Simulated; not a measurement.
# AlH₄ (doublet): correlated methods under varied settings at distance Al1–H4 along a hydrogen transfer = 1.681 Å

What do other methods and options give for AlH₄ (doublet) at this geometry, and how long do they take?

Program: an electronic-structure code, Gaussian basis. Level of theory: the settings change from run to run. These are calculated values, not measurements.

7 further runs of the same task are left out: 6 that didn't finish, 1 set aside as unsound or not needed.

## Step 1: The system

The geometry derives from fragments relaxed apart (PBE0/def2-TZVP) and kept rigid, so it is no stationary point. A hydrogen atom is moved between rigid fragments.

5 atoms, charge 0, spin multiplicity 2.

Atoms are counted from 1 here; the program's logs count them from 0.

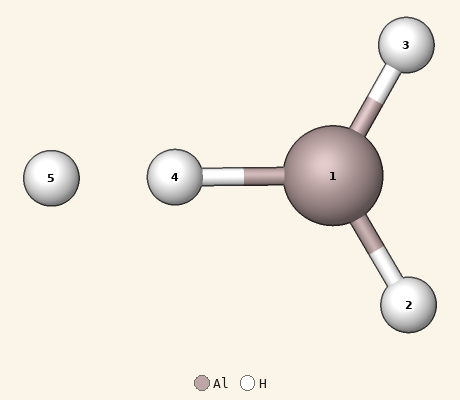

The structure; aluminium light grey, hydrogen white; atoms are numbered from 1 in the order of the file.

## Step 2: CASCI(7,6)/def2-mTZVP

The input, in.yaml:

```yaml
crystal:
  periodic: [false, false, false]
  atoms:
    - {symbol: Al, position_ang: [-0.100496, 0.000000, 0.000000]}
    - {symbol: H, position_ang: [-0.893420, 1.373384, 0.000000]}
    - {symbol: H, position_ang: [-0.893419, -1.373384, 0.000000]}
    - {symbol: H, position_ang: [1.580504, 0.000000, 0.000000]}
    - {symbol: H, position_ang: [2.896504, 0.000000, 0.000000]}
basis:
  gaussian: {orbitals: def2-mTZVP}
magnetization: {spin_polarized: false, initial_magnetization: 1}
correlation: {active_space: {window: {electrons: 7, orbitals: 6}, fixed_orbitals: true}}
scf: {lower_state_search: off}
```

Command:

```sh
dft run in.yaml --threads 1 --pin off --events-out ev --progress --plain --max-ram 2393MiB
```

What it wrote:

```text
Functional definition: HF
  name "HF"
  cite "Fock, Z. Phys. 61, 126 (1930) doi:10.1007/BF01340294"
  parent pbe
  exchange = exact_x
  correlation = 0
these checks for a lower state are left out or cut short: stability, starts, cluster_reference, orbital_swaps, neighbouring_geometries, increment
340 factors; integrals over basis functions are off by at most 5.6e-4 eV
mean field evaluation 1: about -6641.3079 eV, gradient 8.5e0 eV
mean field evaluation 2: about -6641.5137 eV, gradient 9.1e0 eV
mean field evaluation 4: about -6642.5540 eV, gradient 1.4e0 eV
mean field evaluation 8: about -6642.6224 eV, gradient 1.4e-1 eV
mean field evaluation 16: about -6642.6236 eV, gradient 4.1e-6 eV
mean field -6642.62363377 eV, -244.1119160090 hartree, gradient 4.1e-6 eV, S^2 0.750000; 0 other end points of the search recorded, 0 dependent functions left out
reference -6642.62363377 eV, -244.1119160090 hartree; 9, 8 occupied and 25, 26 virtual orbitals, 340 factors
state -6642.67151378 eV, -244.1136755670 hartree
Total energy: -6642.67151378 eV, -244.1136755670 hartree
Checks for a lower state left out: stability, starts, cluster_reference, orbital_swaps, neighbouring_geometries, increment
```

Wall time 0.12 s (1 thread of Arm Neoverse V2, shared host).

From the report: 76 determinants; active occupations 2.00, 2.00, 2.00, 1.00, 0.00, 0.00.

## Step 3: BCCD on ROHF/6-31G

Changes to in.yaml since step 2:

```diff
@@ -9,5 +9,6 @@
 basis:
-  gaussian: {orbitals: def2-mTZVP}
+  gaussian: {orbitals: 6-31G}
 magnetization: {spin_polarized: false, initial_magnetization: 1}
-correlation: {active_space: {window: {electrons: 7, orbitals: 6}, fixed_orbitals: true}}
+correlation: {method: bccd, electrons: outside_noble_gas, diis_vectors: 4}
+accuracy: high
 scf: {lower_state_search: off}
```

Launched as before.

What it wrote:

```text
Functional definition: HF
  name "HF"
  cite "Fock, Z. Phys. 61, 126 (1930) doi:10.1007/BF01340294"
  parent pbe
  exchange = exact_x
  correlation = 0
these checks for a lower state are left out or cut short: stability, starts, cluster_reference, orbital_swaps, neighbouring_geometries, increment
467 factors; integrals over basis functions are off by at most 4.3e-9 eV
mean field evaluation 1: about -6640.5507 eV, gradient 6.9e0 eV
mean field evaluation 2: about -6640.5545 eV, gradient 6.9e0 eV
mean field evaluation 4: about -6641.4117 eV, gradient 1.2e0 eV
mean field evaluation 8: about -6641.4571 eV, gradient 1.3e-4 eV
mean field -6641.45714933 eV, -244.0690484964 hartree, gradient 9.6e-9 eV, S^2 0.750000; 0 other end points of the search recorded, 0 dependent functions left out
5 core orbitals not correlated: weight in the atoms' cores, before any rotation towards them, 1.000 or more for the frozen orbitals, at most 0.000 for the correlated occupied ones
reference -6641.45714933 eV, -244.0690484964 hartree; 4, 3 occupied and 12, 13 virtual orbitals, 467 factors
second order -1.20531092 eV of doubles, -0.04314472 eV of singles
cycle   1  -1.60500369 eV  change   -3.6e-1 eV  update   5.5e-2
cycle   2  -1.79114562 eV  change   -1.9e-1 eV  update   2.6e-2
cycle   3  -1.79681329 eV  change   -5.7e-3 eV  update   9.7e-3
cycle   4  -1.80080274 eV  change   -4.0e-3 eV  update   4.6e-3
cycle   5  -1.80011635 eV  change    6.9e-4 eV  update   1.4e-3
cycle   6  -1.80043000 eV  change   -3.1e-4 eV  update   4.5e-4
cycle   7  -1.80058276 eV  change   -1.5e-4 eV  update   2.0e-4
cycle   8  -1.80068475 eV  change   -1.0e-4 eV  update   7.9e-5
cycle   9  -1.80069337 eV  change   -8.6e-6 eV  update   3.2e-5
cycle  10  -1.80068325 eV  change    1.0e-5 eV  update   1.2e-5
cycle  11  -1.80067663 eV  change    6.6e-6 eV  update   5.2e-6
cycle  12  -1.80067450 eV  change    2.1e-6 eV  update   2.8e-6
cycle  13  -1.80067432 eV  change    1.9e-7 eV  update   1.4e-6
cycle  14  -1.80067425 eV  change    6.7e-8 eV  update   5.4e-7
cycle  15  -1.80067420 eV  change    4.5e-8 eV  update   2.2e-7
cycle  16  -1.80067413 eV  change    7.2e-8 eV  update   9.1e-8
cycle  17  -1.80067406 eV  change    7.0e-8 eV  update   4.7e-8
cycle  18  -1.80067407 eV  change   -1.0e-8 eV  update   2.7e-8
cycle  19  -1.80067408 eV  change   -4.2e-9 eV  update   1.7e-8
cycle  20  -1.80067397 eV  change    1.1e-7 eV  update   4.7e-8
cycle  21  -1.80067393 eV  change    4.1e-8 eV  update   1.8e-8
cycle  22  -1.80067392 eV  change    1.2e-8 eV  update   6.2e-9
cycle  23  -1.80067392 eV  change    2.5e-9 eV  update   2.7e-9
cycle  24  -1.80067391 eV  change   3.0e-10 eV  update   1.1e-9
cycle  25  -1.80067391 eV  change   8.2e-11 eV  update  4.6e-10
Total energy: -6643.25782324 eV, -244.1352220422 hartree
Checks for a lower state left out: stability, starts, cluster_reference, orbital_swaps, neighbouring_geometries, increment
```

Run time: 0.45 s. Hardware: 1 thread of Arm Neoverse V2, shared host.

From the report: correlation -1.8007 eV; largest double amplitude 0.05.

## Step 4: NEVPT2(7,5)/6-31G*

Changes to in.yaml since step 3:

```diff
@@ -9,6 +9,6 @@
 basis:
-  gaussian: {orbitals: 6-31G}
+  gaussian: {orbitals: "6-31G*", fitting: {mean_field: def2-universal-jkfit}}
 magnetization: {spin_polarized: false, initial_magnetization: 1}
-correlation: {method: bccd, electrons: outside_noble_gas, diis_vectors: 4}
+correlation: {method: sc_nevpt2, electrons: valence, active_space: {window: {electrons: 7, orbitals: 5}}}
 accuracy: high
-scf: {lower_state_search: off}
+output: {forces: true}
```

The command is unchanged.

What it wrote:

```text
Functional definition: HF
  name "HF"
  cite "Fock, Z. Phys. 61, 126 (1930) doi:10.1007/BF01340294"
  parent pbe
  exchange = exact_x
  correlation = 0
200 factors; integrals over basis functions are off by at most 1.3e-1 eV
mean field evaluation 1: about -6641.1511 eV, gradient 8.1e0 eV
mean field evaluation 2: about -6641.9211 eV, gradient 3.2e0 eV
mean field evaluation 4: about -6642.1446 eV, gradient 4.6e-1 eV
mean field evaluation 8: about -6642.1472 eV, gradient 1.7e-8 eV
mean field -6642.14717950 eV, -244.0944066374 hartree, gradient 1.7e-8 eV, S^2 0.750000; 0 other end points of the search recorded, 0 dependent functions left out
reference -6642.14717950 eV, -244.0944066374 hartree; 9, 8 occupied and 18, 19 virtual orbitals, 200 factors
state -6642.61157873 eV, -244.1114729947 hartree
state -6642.61157873 eV, -244.1114729947 hartree; corrected -6643.66149167 eV, -244.1500565832 hartree
the calculation of the forces begins
Total energy: -6643.66149167 eV, -244.1500565832 hartree
Atom 0 at    -0.100496     0.000000     0.000000 Å, force     0.041841     0.000000    -0.000000 eV/Å
Atom 1 at    -0.893420     1.373384     0.000000 Å, force    -0.023645     0.052066     0.000000 eV/Å
Atom 2 at    -0.893419    -1.373384     0.000000 Å, force    -0.023645    -0.052066     0.000000 eV/Å
Atom 3 at     1.580504     0.000000     0.000000 Å, force    -0.327775    -0.000000     0.000000 eV/Å
Atom 4 at     2.896504     0.000000     0.000000 Å, force     0.333225     0.000000    -0.000000 eV/Å
Dipole moment:    -0.106156    -0.000000    -0.000000 e Å
```

It took 0.27 s on 1 thread of Arm Neoverse V2, shared host.

From the report: 28 determinants; active occupations 2.00, 2.00, 1.97, 1.00, 0.03.

## Step 5: MP2 on UHF/6-31G

The input, in.yaml:

```yaml
crystal:
  periodic: [false, false, false]
  atoms:
    - {symbol: Al, position_ang: [-0.100496, 0.000000, 0.000000]}
    - {symbol: H, position_ang: [-0.893420, 1.373384, 0.000000]}
    - {symbol: H, position_ang: [-0.893419, -1.373384, 0.000000]}
    - {symbol: H, position_ang: [1.580504, 0.000000, 0.000000]}
    - {symbol: H, position_ang: [2.896504, 0.000000, 0.000000]}
basis:
  gaussian: {orbitals: 6-31G}
magnetization: {spin_polarized: true, initial_magnetization: 1}
correlation: {method: mp2, electrons: valence}
```

Same command.

What it wrote:

```text
Functional definition: HF
  name "HF"
  cite "Fock, Z. Phys. 61, 126 (1930) doi:10.1007/BF01340294"
  parent pbe
  exchange = exact_x
  correlation = 0
266 factors; integrals over basis functions are off by at most 5.3e-4 eV
mean field evaluation 1: about -6640.5753 eV, gradient 6.4e0 eV
mean field evaluation 2: about -6640.5787 eV, gradient 6.4e0 eV
mean field evaluation 4: about -6641.5002 eV, gradient 1.3e0 eV
mean field evaluation 8: about -6641.5470 eV, gradient 4.6e-4 eV
mean field -6641.54700764 eV, -244.0723507287 hartree, gradient 1.3e-6 eV, S^2 0.767394; 0 other end points of the search recorded, 0 dependent functions left out
5 core orbitals not correlated: weight in the atoms' cores, before any rotation towards them, 1.000 or more for the frozen orbitals, at most 0.000 for the correlated occupied ones
reference -6641.54700764 eV, -244.0723507287 hartree; 4, 3 occupied and 12, 13 virtual orbitals, 266 factors
second order -1.17905571 eV of doubles, -0.00000000 eV of singles
Total energy: -6642.72606336 eV, -244.1156802270 hartree
```

Run time: 0.12 s. Hardware: 1 thread of Arm Neoverse V2, shared host.

From the report: ⟨S²⟩ of the determinant 0.767 (pure doublet: 0.75).

## Step 6: BCCD on UHF/6-31G

Changes to in.yaml since step 5:

```diff
@@ -11,2 +11,2 @@
 magnetization: {spin_polarized: true, initial_magnetization: 1}
-correlation: {method: mp2, electrons: valence}
+correlation: {method: bccd, electrons: all}
```

The command is unchanged.

What it wrote:

```text
Functional definition: HF
  name "HF"
  cite "Fock, Z. Phys. 61, 126 (1930) doi:10.1007/BF01340294"
  parent pbe
  exchange = exact_x
  correlation = 0
266 factors; integrals over basis functions are off by at most 5.3e-4 eV
mean field evaluation 1: about -6640.5753 eV, gradient 6.4e0 eV
mean field evaluation 2: about -6640.5787 eV, gradient 6.4e0 eV
mean field evaluation 4: about -6641.5002 eV, gradient 1.3e0 eV
mean field evaluation 8: about -6641.5470 eV, gradient 4.6e-4 eV
mean field evaluation 16: about -6641.5420 eV, gradient 1.0e-1 eV
mean field evaluation 32: about -6638.0417 eV, gradient 1.9e0 eV
mean field -6641.54700764 eV, -244.0723507287 hartree, gradient 1.3e-6 eV, S^2 0.767394; 2 other end points of the search recorded, 0 dependent functions left out
determinant -6641.54700764 eV, -244.0723507287 hartree, with singles and doubles -6643.34414737 eV, -244.1383943954 hartree
determinant -6638.26615201 eV, -243.9517815081 hartree, with singles and doubles -6640.79993792 eV, -244.0448964228 hartree
determinant -6638.14443673 eV, -243.9473085539 hartree, with singles and doubles -6640.81891638 eV, -244.0455938682 hartree
reference -6641.54700764 eV, -244.0723507287 hartree; 9, 8 occupied and 12, 13 virtual orbitals, 266 factors
second order -1.27040973 eV of doubles, -0.00000000 eV of singles
cycle   1  -1.79762054 eV  change   -4.8e-4 eV  update   2.2e-3
cycle   2  -1.79709064 eV  change    5.3e-4 eV  update   8.8e-4
cycle   3  -1.79709026 eV  change    3.9e-7 eV  update   3.8e-4
cycle   4  -1.79727166 eV  change   -1.8e-4 eV  update   1.7e-4
cycle   5  -1.79737242 eV  change   -1.0e-4 eV  update   6.6e-5
cycle   6  -1.79741306 eV  change   -4.1e-5 eV  update   2.2e-5
cycle   7  -1.79741626 eV  change   -3.2e-6 eV  update   5.6e-6
Total energy: -6643.34442390 eV, -244.1384045578 hartree
```

It took 0.6 s on 1 thread of Arm Neoverse V2, shared host.

From the report: ⟨S²⟩ of the determinant 0.767 (pure doublet: 0.75); correlation -1.7974 eV; largest double amplitude 0.05.

(Part 1 of 2 ends here.)
